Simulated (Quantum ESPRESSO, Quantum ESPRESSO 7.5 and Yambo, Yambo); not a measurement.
# Quasiparticle gap of MoSeS (2H monolayer (Janus)) in Yambo

Wanted: ground state, empty states, screening and self-energy for MoSeS (2H monolayer (Janus)).

Main program and level: Quantum ESPRESSO 7.5 and Yambo 5.3.0; PBE and many-body steps on it, plane waves.

**What was measured.**

- Gap 1.755 eV: optical gap, A-exciton transition energy from PL; photoluminescence; 77 K; monolayer (exfoliated MoSe2 monolayer thermally sulfurized at 800 C) on SiO2/Si (“Lifetime of Excitons in Janus Monolayer MoSSe Prepared from Exfoliated MoSe2”, 2021, arxiv:2112.11211).

Most raw output is cut from this account.

## (1) The starting structure

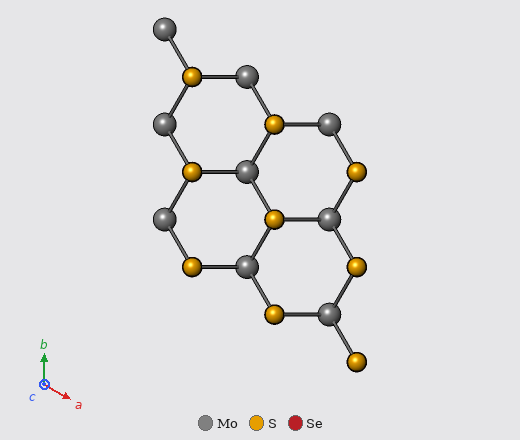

The cell as given, from above (molybdenum grey, sulfur orange, selenium red). 3×3×1 cells are drawn.

The cell holds 3 atoms: 1 Mo, 1 S and 1 Se. Its edges and angles: a = 3.252 Å, b = 3.252 Å, c = 16.000 Å, α = 90.0°, β = 90.0°, γ = 120.0°. Vacuum lies along c.

The structure was relaxed with PBE. The runs that relaxed it are not among those shown.

## (2) Ground state

This step: Quantum ESPRESSO 7.5; DFT, PBE, plane waves, norm-conserving pseudopotentials.

The ground-state density comes first.

pw.in

```
&control
  calculation = 'scf'
  prefix = 'x'
  outdir = 'o'
  pseudo_dir = 'pseudo'
/
&system
  ibrav = 0
  nat = 3
  ntyp = 3
  ecutwfc = 104.0
  nbnd = 27
  force_symmorphic = .true.
/
&electrons
  conv_thr = 1e-10
  electron_maxstep = 80
  mixing_beta = 0.5
/
ATOMIC_SPECIES
  Mo 95.95 Mo.upf
  S 32.06 S.upf
  Se 78.971 Se.upf
CELL_PARAMETERS angstrom
  3.2520934869 0.0000000003 0.0000000000
  -1.6260467437 2.8163955750 0.0000000000
  0.0000000000 0.0000000000 16.0000000000
ATOMIC_POSITIONS crystal
  Mo 0.3333333333 0.6666666667 0.5036921173
  S 0.6666666667 0.3333333333 0.5991880262
  Se 0.6666666667 0.3333333333 0.3971198565
K_POINTS automatic
  12 12 1 0 0 0
```

The run is started by

```sh
$ OMP_NUM_THREADS=1 mpirun -n 8 pw.x -nk 8 -in pw.in > pw.out
```

Wall time 25 s (8 MPI ranks of Intel Xeon 6975P-C (Granite Rapids), shared host); peak memory 1.4 GiB.

Numbers from this step:

* total energy: -11419.6235 eV
* gap: 1.560 eV
* k of the valence top: 0, 0, 0
* k of the conduction bottom: 0.3333, 0.3333, 0
* least direct gap: 1.566 eV

The gap is indirect, with the least direct gap 0.006 eV higher.

## (3) Empty states on the mesh, 6×6×1 mesh, 90 bands

The sums over transitions need many empty states on a uniform mesh; this step solves for them.

pw.in, as its differences from that of step 2:

```diff
@@ -1,3 +1,3 @@
 &control
-  calculation = 'scf'
+  calculation = 'nscf'
   prefix = 'x'
@@ -11,3 +11,3 @@
   ecutwfc = 104.0
-  nbnd = 27
+  nbnd = 90
   force_symmorphic = .true.
@@ -15,5 +15,6 @@
 &electrons
-  conv_thr = 1e-10
+  conv_thr = 1e-9
   electron_maxstep = 80
-  mixing_beta = 0.5
+  diago_full_acc = .true.
+  diago_thr_init = 5e-6
 /
@@ -32,2 +33,2 @@
 K_POINTS automatic
-  12 12 1 0 0 0
+  6 6 1 0 0 0
```

The run is started by

```sh
$ OMP_NUM_THREADS=1 mpirun -n 8 pw.x -nk 4 -in pw.in > pw.out
```

It took 12 s on 8 MPI ranks; peak memory 1.1 GiB; 93 s of CPU time.

Numbers from this step:

```yaml
gap: 1.560 eV
k_of_the_valence_top: 0, 0, 0
k_of_the_conduction_bottom: 0.3333, 0.3333, 0
least_direct_gap: 1.566 eV
k_points_computed: 7
lowest_point_of_the_top_converged_band_above_the_valence_top: 31.52 eV
```

On this mesh the gap is 1.560 eV.

## (4) Conversion and set-up

This step: Yambo 5.3.0; conversion and set-up on PBE, plane waves, norm-conserving pseudopotentials.

The states are converted to the many-body program's format and the q mesh is built.

The run is started by

```sh
$ (cd o/x.save; p2y > p2y.log; mv SAVE ../..); yambo > setup.log
```

## (5) Screening and self-energy, 6×6×1 mesh, 90 bands, screening to 108.8 eV

Now the one-shot GW correction: screening in the RPA, then the self-energy of the levels asked for.

This step: G0W0 on PBE, plane waves, norm-conserving pseudopotentials.

gw1.in

```
HF_and_locXC
gw0
dyson
ppa
em1d
rim_cut
rim_w
RandQpts= 3000000
RandGvec= 100 RL
CUTGeo= "slab z"
RandGvecW= 9 RL
EXXRLvcs= 104 Ry
VXCRLvcs= 416 Ry
Chimod= "HARTREE"
% BndsRnXp
 1 | 90 |
%
NGsBlkXp= 8 Ry
% LongDrXp
 1 | 1 | 0 |
%
% GbndRnge
 1 | 90 |
%
DysSolver= "n"
ExtendOut
PPAPntXp= 27.21138 eV
% QPkrange
 1 | 1 | 21 | 24 |
 7 | 7 | 21 | 24 |
%
```

The run is started by

```sh
$ OMP_NUM_THREADS=2 mpirun -n 4 yambo -F gw1.in -J gw1 -C gw1 > gw1.log
```

Numbers from this step:

```
G0W0 gap on the points computed              : 2.431 eV
starting gap on the mesh                     : 1.560 eV
k of the valence top                         : 0.3333, 0.3333, 0
k of the conduction bottom                   : 0.3333, 0.3333, 0
least direct G0W0 gap on the computed points : 2.431 eV
Z at the valence top                         : 0.7376
Z at the conduction bottom                   : 0.7319
```

The gap on the mesh goes from 1.56 eV to 2.43 eV, a correction of +0.87 eV.

Limits: finite bands, cutoff and mesh; no spin-orbit coupling. v1 is the top filled band, c1 the lowest empty one. The levels before and after the correction (eV, zero at the valence-band top of each column):

|  | conduction bottom | valence top |
| --- | --- | --- |
| Kohn-Sham | 1.56 | 0.00 |
| G0W0 | 2.43 | 0.00 |

|  | level | energy (eV) |
| --- | --- | --- |
| Kohn-Sham | (0.333 0.333 0) v2 | -2.089 |
| Kohn-Sham | (0.333 0.333 0) v1 | -0.006 |
| Kohn-Sham | (0.333 0.333 0) c1 | 1.560 |
| Kohn-Sham | (0.333 0.333 0) c2 | 2.838 |
| G0W0 | (0.333 0.333 0) v2 | -2.567 |
| G0W0 | (0.333 0.333 0) v1 | 0.000 |
| G0W0 | (0.333 0.333 0) c1 | 2.431 |
| G0W0 | (0.333 0.333 0) c2 | 3.621 |

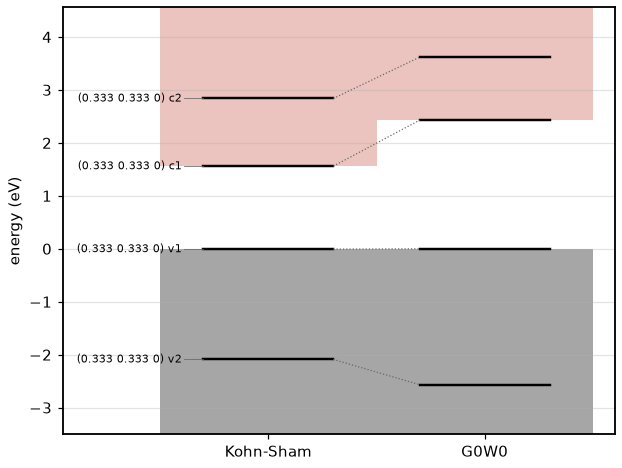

Levels before and after the correction. Shaded: valence and conduction bands.

## (6) Where the time went

Times are wall times on the hardware named with each run, good to a factor of about two.

| step | time | memory (GiB) |
| --- | --- | --- |
| ground state | 25 s | 1.4 |
| empty states on the mesh | 12 s | 1.1 |

## (7) What came out

| Property | Result |
| --- | --- |
| PBE gap | 1.56 eV, indirect (only 6 meV under the direct gap) |
| G0W0 gap on the mesh | 2.43 eV |
| GW settings | 6×6×1 mesh, 90 bands, screening to 108.8 eV, Godby-Needs plasmon pole |
| known limits | not at the basis limit; no spin-orbit coupling |

In words: G0W0 moves the gap on the mesh from 1.56 eV to 2.43 eV (+0.87 eV), with Z of 0.74 and 0.73 at the edges. Only 2 of the mesh's irreducible points were corrected, so a valley elsewhere could overtake. The dearest step here is «screening and self-energy». Against experiment, by G0W0@PBE: the direct gap of 2.43 eV lies +0.68 eV from the measured 1.755 eV (exciton, 77 K, on SiO2/Si, 2021). An exciton line or allowed optical edge lies below the quasiparticle gap by the binding energy; a forbidden edge can push the onset above it. The computed sheet is free-standing; a substrate or cover screens it further and lowers both gap and binding, while the exciton line moves little. The calculation has static nuclei and no excitons; a measured gap holds zero-point and thermal motion, which mostly lowers it. Bands and cutoff are finite, so the gap is not at the basis limit. The miss can reach some tenths of an eV and take either sign; the mesh is an error of its own. In the G0W0 run levels were corrected at 2 k points alone, so a gap called «on the mesh» is the least over those, and an edge elsewhere would be missed. The many-body steps are scalar-relativistic: spin-orbit coupling is not in them.

[Paths, hosts, dates, memory and timing lines, banners, echoed tables and standing remarks are left out of the program output.]

[Logs are printed without paths, hosts, clocks, repeated set-up lines and the standing remarks that a program may print on its own settings, such as how far it seeks lower states.]

[Runs of the session that timed out or met a known fault of the program may be left out.]

[Hosts, paths, dates, database ids (printed as entryN), source tags and the programs' standing remarks are cut or masked in the printed files.]
